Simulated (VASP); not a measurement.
# CoSi: structure and properties in VASP, part 4 of 6

Wanted: the relaxed cell of CoSi and its properties. The start is a cell from a database of measured crystal structures.

VASP 6.6.1; r2SCAN, spin-polarised from a ferromagnetic start; plane waves and PAW (Co, Si).

Still holding for the runs below: The k-mesh is coarse for a metal.

So far. Step 5 (Bands along the symmetry lines (r2SCAN)): Of the bands kept, 2 cross the Fermi level on this path. Step 6 (Density of states (r2SCAN)): The finer mesh and the other smearing move the Fermi level by -0.03 eV from the 5×5×5 run, a small shift, which tests the Fermi level alone. Of the states within 0.3 eV of the Fermi level, the largest shares in the PAW spheres are Co d 85 %. The rest lies in smaller channels or between the spheres.

The database entry behind the starting cell differs from later determinations by our own check (0.1 to 0.3 % short, probably kX units), so it need not match the best structure at ambient conditions.

## Step 7: Field gradients at the nuclei (r2SCAN)

Field gradients probe how far the charge around each nucleus departs from cubic symmetry; LASPH keeps the non-spherical terms inside the spheres.

Contents of INCAR:

```
SYSTEM = CoSi
PREC = Accurate
ENCUT = 400
EDIFF = 1E-07
NELM = 100
ISMEAR = 0
SIGMA = 0.05
LREAL = .FALSE.
ALGO = Normal
METAGGA = R2SCAN
LASPH = .TRUE.
NBANDS = 43
ISPIN = 2
MAGMOM = 2 2 2 2 0 0 0 0
LMAXMIX = 4
LORBIT = 11
LWAVE = .FALSE.
LCHARG = .FALSE.
KPAR = 4
LEFG = .TRUE.
```

Contents of POSCAR:

```
CoSi
1.0
    4.3819223928      0.0000000000      0.0000000000
    0.0000000000      4.3819223928      0.0000000000
    0.0000000000      0.0000000000      4.3819223928
Co Si
4 4
Direct
    0.1457834734      0.1457834734      0.1457834734
    0.3542165266      0.8542165266      0.6457834734
    0.6457834734      0.3542165266      0.8542165266
    0.8542165266      0.6457834734      0.3542165266
    0.8436127165      0.8436127165      0.8436127165
    0.6563872835      0.1563872835      0.3436127165
    0.3436127165      0.6563872835      0.1563872835
    0.1563872835      0.3436127165      0.6563872835
```

Contents of KPOINTS:

```
Automatic mesh
0
Gamma
5 5 5
0 0 0
```

Potentials, in the order of the species: Co and Si (PBE family, release 64).

On the command line:

```console
> mpirun -np 4 vasp_std
```

The log of the run:

```text
[... set-up lines as in an earlier step ...]
 entering main loop
       N       E                     dE             d eps       ncg     rms          rms(c)
[... 14 cycles as in an earlier step ...]
DAV:  15    -0.919608539974E+02   -0.96466E-05   -0.75511E-06  2389   0.222E-02    0.849E-03
DAV:  16    -0.919608556468E+02   -0.16495E-05   -0.13012E-06  2637   0.883E-03    0.303E-03
DAV:  17    -0.919608559040E+02   -0.25713E-06   -0.13832E-07  1207   0.312E-03    0.155E-03
DAV:  18    -0.919608560074E+02   -0.10345E-06   -0.46700E-08  1090   0.138E-03    0.464E-04
DAV:  19    -0.919608559979E+02    0.94851E-08   -0.11692E-08  1087   0.792E-04
ion   1
     0.0000000     0.0967649     0.0967649     0.0000000     0.0967649    -0.0000000
     0.0000452     0.0967649     0.0967649     0.0000000     0.0967649    -0.0000000
     0.0000623     0.0967649     0.0967649     0.0000000     0.0967649    -0.0000000
     0.0000858     0.0967649     0.0967649     0.0000000     0.0967649    -0.0000000
     0.0001181     0.0967649     0.0967649     0.0000000     0.0967649    -0.0000000

     0.0000000     3.4000168     3.4000168     0.0000000     3.4000168    -0.0000000
     0.0000452     3.3999363     3.3999363     0.0000000     3.3999363    -0.0000000
     0.0000623     3.3998930     3.3998930     0.0000000     3.3998930    -0.0000000
     0.0000858     3.3998239     3.3998239     0.0000000     3.3998239    -0.0000000
     0.0001181     3.3997145     3.3997145     0.0000000     3.3997145    -0.0000000

ion   2
     0.0000000     0.0967649    -0.0967649     0.0000000    -0.0967649     0.0000000
     0.0000452     0.0967649    -0.0967649     0.0000000    -0.0967649     0.0000000
     0.0000623     0.0967649    -0.0967649     0.0000000    -0.0967649     0.0000000
     0.0000858     0.0967649    -0.0967649     0.0000000    -0.0967649     0.0000000
     0.0001181     0.0967649    -0.0967649     0.0000000    -0.0967649     0.0000000

     0.0000000     3.4000168    -3.4000168     0.0000000    -3.4000168     0.0000000
     0.0000452     3.3999363    -3.3999363     0.0000000    -3.3999363     0.0000000
     0.0000623     3.3998930    -3.3998930     0.0000000    -3.3998930     0.0000000
     0.0000858     3.3998239    -3.3998239     0.0000000    -3.3998239     0.0000000
     0.0001181     3.3997145    -3.3997145     0.0000000    -3.3997145     0.0000000

ion   3
     0.0000000    -0.0967649     0.0967649     0.0000000    -0.0967649     0.0000000
     0.0000452    -0.0967649     0.0967649     0.0000000    -0.0967649     0.0000000
     0.0000623    -0.0967649     0.0967649     0.0000000    -0.0967649     0.0000000
     0.0000858    -0.0967649     0.0967649     0.0000000    -0.0967649     0.0000000
     0.0001181    -0.0967649     0.0967649     0.0000000    -0.0967649     0.0000000

     0.0000000    -3.4000168     3.4000168     0.0000000    -3.4000168     0.0000000
     0.0000452    -3.3999363     3.3999363     0.0000000    -3.3999363     0.0000000
     0.0000623    -3.3998930     3.3998930     0.0000000    -3.3998930     0.0000000
     0.0000858    -3.3998239     3.3998239     0.0000000    -3.3998239     0.0000000
     0.0001181    -3.3997145     3.3997145     0.0000000    -3.3997145     0.0000000

ion   4
     0.0000000    -0.0967649    -0.0967649     0.0000000     0.0967649    -0.0000000
     0.0000452    -0.0967649    -0.0967649     0.0000000     0.0967649    -0.0000000
     0.0000623    -0.0967649    -0.0967649     0.0000000     0.0967649    -0.0000000
     0.0000858    -0.0967649    -0.0967649     0.0000000     0.0967649    -0.0000000
     0.0001181    -0.0967649    -0.0967649     0.0000000     0.0967649    -0.0000000

     0.0000000    -3.4000168    -3.4000168     0.0000000     3.4000168    -0.0000000
     0.0000452    -3.3999363    -3.3999363     0.0000000     3.3999363    -0.0000000
     0.0000623    -3.3998930    -3.3998930     0.0000000     3.3998930    -0.0000000
     0.0000858    -3.3998239    -3.3998239     0.0000000     3.3998239    -0.0000000
     0.0001181    -3.3997145    -3.3997145     0.0000000     3.3997145    -0.0000000

ion   5
     0.0000000     0.9831759     0.9831759     0.0000000     0.9831759     0.0000000
     0.0000353     0.9831759     0.9831759     0.0000000     0.9831759     0.0000000
     0.0000487     0.9831759     0.9831759     0.0000000     0.9831759     0.0000000
     0.0000670     0.9831759     0.9831759     0.0000000     0.9831759     0.0000000
     0.0000923     0.9831759     0.9831759     0.0000000     0.9831759     0.0000000

     0.0000000    11.1433520    11.1433520     0.0000000    11.1433520     0.0000000
     0.0000353    11.1433332    11.1433332     0.0000000    11.1433332     0.0000000
     0.0000487    11.1433216    11.1433216     0.0000000    11.1433216     0.0000000
     0.0000670    11.1433023    11.1433023     0.0000000    11.1433023     0.0000000
     0.0000923    11.1432703    11.1432703     0.0000000    11.1432703     0.0000000

ion   6
     0.0000000     0.9831759    -0.9831759     0.0000000    -0.9831759    -0.0000000
     0.0000353     0.9831759    -0.9831759     0.0000000    -0.9831759    -0.0000000
     0.0000487     0.9831759    -0.9831759     0.0000000    -0.9831759    -0.0000000
     0.0000670     0.9831759    -0.9831759     0.0000000    -0.9831759    -0.0000000
     0.0000923     0.9831759    -0.9831759     0.0000000    -0.9831759    -0.0000000

     0.0000000    11.1433520   -11.1433520     0.0000000   -11.1433520    -0.0000000
     0.0000353    11.1433332   -11.1433332     0.0000000   -11.1433332    -0.0000000
     0.0000487    11.1433216   -11.1433216     0.0000000   -11.1433216    -0.0000000
     0.0000670    11.1433023   -11.1433023     0.0000000   -11.1433023    -0.0000000
     0.0000923    11.1432703   -11.1432703     0.0000000   -11.1432703    -0.0000000

ion   7
     0.0000000    -0.9831759     0.9831759    -0.0000000    -0.9831759     0.0000000
     0.0000353    -0.9831759     0.9831759    -0.0000000    -0.9831759     0.0000000
     0.0000487    -0.9831759     0.9831759    -0.0000000    -0.9831759     0.0000000
     0.0000670    -0.9831759     0.9831759    -0.0000000    -0.9831759     0.0000000
     0.0000923    -0.9831759     0.9831759    -0.0000000    -0.9831759     0.0000000

     0.0000000   -11.1433520    11.1433520    -0.0000000   -11.1433520     0.0000000
     0.0000353   -11.1433332    11.1433332    -0.0000000   -11.1433332     0.0000000
     0.0000487   -11.1433216    11.1433216    -0.0000000   -11.1433216     0.0000000
     0.0000670   -11.1433023    11.1433023    -0.0000000   -11.1433023     0.0000000
     0.0000923   -11.1432703    11.1432703    -0.0000000   -11.1432703     0.0000000

ion   8
     0.0000000    -0.9831759    -0.9831759    -0.0000000     0.9831759     0.0000000
     0.0000353    -0.9831759    -0.9831759    -0.0000000     0.9831759     0.0000000
     0.0000487    -0.9831759    -0.9831759    -0.0000000     0.9831759     0.0000000
     0.0000670    -0.9831759    -0.9831759    -0.0000000     0.9831759     0.0000000
     0.0000923    -0.9831759    -0.9831759    -0.0000000     0.9831759     0.0000000

     0.0000000   -11.1433520   -11.1433520    -0.0000000    11.1433520     0.0000000
     0.0000353   -11.1433332   -11.1433332    -0.0000000    11.1433332     0.0000000
     0.0000487   -11.1433216   -11.1433216    -0.0000000    11.1433216     0.0000000
     0.0000670   -11.1433023   -11.1433023    -0.0000000    11.1433023     0.0000000
     0.0000923   -11.1432703   -11.1432703    -0.0000000    11.1432703     0.0000000

   1 F= -.91960856E+02 E0= -.91960421E+02  d E =-.869329E-03  mag=    -0.0000
```

The job ended after 84 s (4 MPI ranks of Intel Xeon Platinum 8375C at 2.90GHz (Ice Lake), shared host; peak memory 0.85 GiB; 5.5 min of CPU time).

OUTCAR, selected parts (step 7):

```text
   NELECT =      52.0000    total number of electrons

 E-fermi :  12.5543

 spin component 1
 k-point     1 :       0.0000    0.0000    0.0000
  band No.  band energies     occupation
    ...
     23      11.6660      1.00000
     24      11.6660      1.00000
     25      12.5417      0.63995
     26      12.5417      0.63995
     27      12.5417      0.63995
     28      15.4083      0.00000
     29      15.4083      0.00000
     30      15.4083      0.00000
     31      15.6884      0.00000
     32      15.6884      0.00000
    ...

 k-point     2 :       0.2000    0.0000    0.0000
  band No.  band energies     occupation
    ...
     22      11.5933      1.00000
     23      11.6822      1.00000
     24      11.7927      1.00000
     25      12.2412      1.00000
     26      12.4209      0.99992
     27      13.1474      0.00000
     28      14.6007      0.00000
     29      14.6232      0.00000
     30      14.8642      0.00000
     31      15.2013      0.00000
    ...

  Total       -0.0291241     -0.0291241     -0.0291241      0.0000000      0.0000000      0.0000000
  in kB       -0.5545858     -0.5545858     -0.5545858      0.0000000      0.0000000      0.0000000
  external PRESSURE =      -0.5545858 kB  Pullay stress =       0.0000000 kB

 POSITION                                       TOTAL-FORCE (eV/Angst)
 -----------------------------------------------------------------------------------
      0.63881      0.63881      0.63881         0.000212      0.000212      0.000212
      1.55215      3.74311      2.82977        -0.000212     -0.000212      0.000212
      2.82977      1.55215      3.74311         0.000212     -0.000212     -0.000212
      3.74311      2.82977      1.55215        -0.000212      0.000212     -0.000212
      3.69665      3.69665      3.69665         0.004867      0.004867      0.004867
      2.87624      0.68528      1.50568        -0.004867     -0.004867      0.004867
      1.50568      2.87624      0.68528         0.004867     -0.004867     -0.004867
      0.68528      1.50568      2.87624        -0.004867      0.004867     -0.004867
 -----------------------------------------------------------------------------------
    total drift:                                0.000000      0.000000      0.000000

  FREE ENERGIE OF THE ION-ELECTRON SYSTEM (eV)
  ---------------------------------------------------
  free  energy   TOTEN  =       -91.9608559979 eV

  energy  without entropy=      -91.9599866691  energy(sigma->0) =      -91.96042133

 Electric field gradients after diagonalization (V/A^2)
 (convention: |V_zz| > |V_xx| > |V_yy|)
----------------------------------------------------------------------
 ion       V_xx      V_yy      V_zz     asymmetry (V_yy - V_xx)/ V_zz
----------------------------------------------------------------------
   1       3.058     3.058    -6.115       0.000
   2       3.058     3.058    -6.115       0.000
   3       3.058     3.058    -6.115       0.000
   4       3.058     3.058    -6.115       0.000
   5      12.331    12.331   -24.661       0.000
   6      12.331    12.331   -24.661       0.000
   7      12.331    12.331   -24.661       0.000
   8      12.331    12.331   -24.661       0.000
----------------------------------------------------------------------

 magnetization (x)
# of ion       s       p       d       tot
------------------------------------------
    1        0.000  -0.000  -0.000  -0.000
    2        0.000  -0.000  -0.000  -0.000
    3        0.000  -0.000  -0.000  -0.000
    4        0.000  -0.000  -0.000  -0.000
    5        0.000   0.000   0.000   0.000
    6        0.000   0.000   0.000   0.000
    7        0.000   0.000   0.000   0.000
    8        0.000   0.000   0.000   0.000
--------------------------------------------------
tot          0.000   0.000  -0.000  -0.000

[... 13 parts as in an earlier step ...]

[... 7 further parts left out ...]
```

This step gave:

```
electronic steps     : 19
bands                : 43
irreducible k points : 11
Fermi energy         : 12.55 eV
pressure             : -0.05546 GPa
```

Electric field gradients, by row:

```tsv
atom	Vxx (V/Å²)	Vyy (V/Å²)	Vzz (V/Å²)	asymmetry
Co1	3.058	3.058	-6.115	0
Co2	3.058	3.058	-6.115	0
Co3	3.058	3.058	-6.115	0
Co4	3.058	3.058	-6.115	0
Si5	12.33	12.33	-24.66	0
Si6	12.33	12.33	-24.66	0
Si7	12.33	12.33	-24.66	0
Si8	12.33	12.33	-24.66	0
```

The largest gradient, -24.66 V/Å², sits on Si5 and like sites; the stable nuclei of Si have no quadrupole moment in their ground state, so NMR and NQR don't see it.

## Step 8: Volume scan with r2SCAN

An equation of state needs energies on both sides of the minimum, all on one mesh and cutoff.

Edit INCAR of step 7 so:

```diff
@@ -3,3 +3,3 @@
 ENCUT = 400
-EDIFF = 1E-07
+EDIFF = 1E-06
 NELM = 100
@@ -19,2 +19,2 @@
 KPAR = 4
-LEFG = .TRUE.
+ISIF = 2
```

Edit POSCAR of step 7 so:

```diff
@@ -2,5 +2,5 @@
 1.0
-    4.3819223928      0.0000000000      0.0000000000
-    0.0000000000      4.3819223928      0.0000000000
-    0.0000000000      0.0000000000      4.3819223928
+    4.2924703055      0.0000000000      0.0000000000
+    0.0000000000      4.2924703055      0.0000000000
+    0.0000000000      0.0000000000      4.2924703055
 Co Si
```

KPOINTS is that of step 7.

On the command line:

```console
> mpirun -np 4 vasp_std
```

The log of the run:

```text
[... set-up lines as in an earlier step ...]
 entering main loop
       N       E                     dE             d eps       ncg     rms          rms(c)
DAV:   1     0.294784107684E+03    0.29478E+03   -0.18160E+04  1892   0.120E+03
DAV:   2    -0.723775003889E+02   -0.36716E+03   -0.34030E+03  1892   0.301E+02
DAV:   3    -0.101656590411E+03   -0.29279E+02   -0.27387E+02  2090   0.101E+02
DAV:   4    -0.102514146046E+03   -0.85756E+00   -0.85122E+00  2269   0.170E+01
DAV:   5    -0.102543710579E+03   -0.29565E-01   -0.29552E-01  2477   0.280E+00    0.364E+01
DAV:   6    -0.102108205331E+03    0.43551E+00   -0.72747E+01  2200   0.126E+02    0.280E+01
DAV:   7    -0.913306384704E+02    0.10778E+02   -0.30564E+01  2202   0.845E+01    0.956E+00
DAV:   8    -0.917811510565E+02   -0.45051E+00   -0.25323E+00  2664   0.987E+00    0.503E+00
DAV:   9    -0.916734943990E+02    0.10766E+00   -0.27650E-01  2311   0.645E+00    0.213E+00
DAV:  10    -0.916781460283E+02   -0.46516E-02   -0.53361E-02  2696   0.233E+00    0.712E-01
DAV:  11    -0.916782661850E+02   -0.12016E-03   -0.58580E-03  2872   0.858E-01    0.335E-01
DAV:  12    -0.916789265112E+02   -0.66033E-03   -0.13674E-03  2556   0.469E-01    0.181E-01
DAV:  13    -0.916789113393E+02    0.15172E-04   -0.45835E-04  2738   0.226E-01    0.747E-02
DAV:  14    -0.916789823964E+02   -0.71057E-04   -0.12093E-04  2271   0.130E-01    0.298E-02
DAV:  15    -0.916789843353E+02   -0.19389E-05   -0.93610E-06  2685   0.325E-02    0.969E-03
DAV:  16    -0.916789848737E+02   -0.53838E-06   -0.14978E-06  1105   0.115E-02
   1 F= -.91678985E+02 E0= -.91678604E+02  d E =-.761412E-03  mag=    -0.0001
```

Run time: 59 s. Hardware: 4 MPI ranks; peak memory 0.79 GiB; 3.8 min of CPU time.

OUTCAR, selected parts (step 8):

```text
   ENCUT  =  400.0 eV  29.40 Ry    5.42 a.u.   7.00  7.00  7.00*2*pi/ulx,y,z

   NELECT =      52.0000    total number of electrons

 E-fermi :  13.5737

 spin component 1
 k-point     1 :       0.0000    0.0000    0.0000
  band No.  band energies     occupation
    ...
     23      12.5957      1.00000
     24      12.5957      1.00000
     25      13.5605      0.64511
     26      13.5605      0.64511
     27      13.5605      0.64511
     28      16.7195      0.00000
     29      16.7195      0.00000
     30      16.7195      0.00000
     31      16.9143      0.00000
     32      16.9143      0.00000
    ...

 k-point     2 :       0.2000    0.0000    0.0000
  band No.  band energies     occupation
    ...
     22      12.5141      1.00000
     23      12.6131      1.00000
     24      12.7327      1.00000
     25      13.2254      1.00000
     26      13.4274      0.99998
     27      14.2037      0.00000
     28      15.8078      0.00000
     29      15.8721      0.00000
     30      16.1153      0.00000
     31      16.4628      0.00000
    ...

  Total        8.8520846      8.8520846      8.8520846      0.0000000     -0.0000000      0.0000000
  in kB      179.3222740    179.3222740    179.3222740      0.0000000     -0.0000000      0.0000000
  external PRESSURE =     179.3222740 kB  Pullay stress =       0.0000000 kB

 POSITION                                       TOTAL-FORCE (eV/Angst)
 -----------------------------------------------------------------------------------
      0.62577      0.62577      0.62577         0.086732      0.086732      0.086732
      1.52046      3.66670      2.77201        -0.086732     -0.086732      0.086732
      2.77201      1.52046      3.66670         0.086732     -0.086732     -0.086732
      3.66670      2.77201      1.52046        -0.086732      0.086732     -0.086732
      3.62118      3.62118      3.62118         0.054282      0.054282      0.054282
      2.81752      0.67129      1.47495        -0.054282     -0.054282      0.054282
      1.47495      2.81752      0.67129         0.054282     -0.054282     -0.054282
      0.67129      1.47495      2.81752        -0.054282      0.054282     -0.054282
 -----------------------------------------------------------------------------------
    total drift:                                0.000000      0.000000      0.000000

  FREE ENERGIE OF THE ION-ELECTRON SYSTEM (eV)
  ---------------------------------------------------
  free  energy   TOTEN  =       -91.6789848737 eV

  energy  without entropy=      -91.6782234617  energy(sigma->0) =      -91.67860417

[... 5 parts as in an earlier step ...]

[... 17 further parts left out ...]
```

The scan keeps the cell's shape and the fractional positions fixed.

This step gave:

```yaml
electronic_steps: 16
free_energy_toten: -91.6790 eV
energy_at_zero_smearing: -91.6786 eV
fermi_energy: 13.57 eV
pressure: 17.93 GPa
```

Force by atom:

```tsv
atom	x (eV/Å)	y (eV/Å)	z (eV/Å)	size
Co1	0.087	0.087	0.087	0.150
Co2	-0.087	-0.087	0.087	0.150
Co3	0.087	-0.087	-0.087	0.150
Co4	-0.087	0.087	-0.087	0.150
Si5	0.054	0.054	0.054	0.094
Si6	-0.054	-0.054	0.054	0.094
Si7	0.054	-0.054	-0.054	0.094
Si8	-0.054	0.054	-0.054	0.094
```

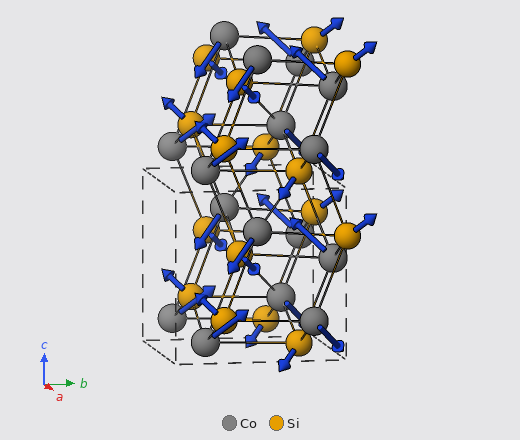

Force as arrows, the longest 0.150 eV/Å. 2×1×2 cells are drawn.

The pressure here is 17.93 GPa.

(Part 4 of 6 ends here.)

[Lines on the potential files, build, host, timing and source positions are cut from VASP's logs without a mark.]

[Logs are printed without paths, hosts, clocks, repeated set-up lines and the standing remarks that a program may print on its own settings, such as how far it seeks lower states.]

[Hosts, paths, dates, database ids (printed as entryN), source tags and the programs' standing remarks are cut or masked in the printed files.]

[A measured line is paired with the nearest computed mode of its activity, which favours agreement.]

[In band tables of VASP the shares of atoms and orbitals are scaled to a sum of 1 inside the atoms' spheres.]
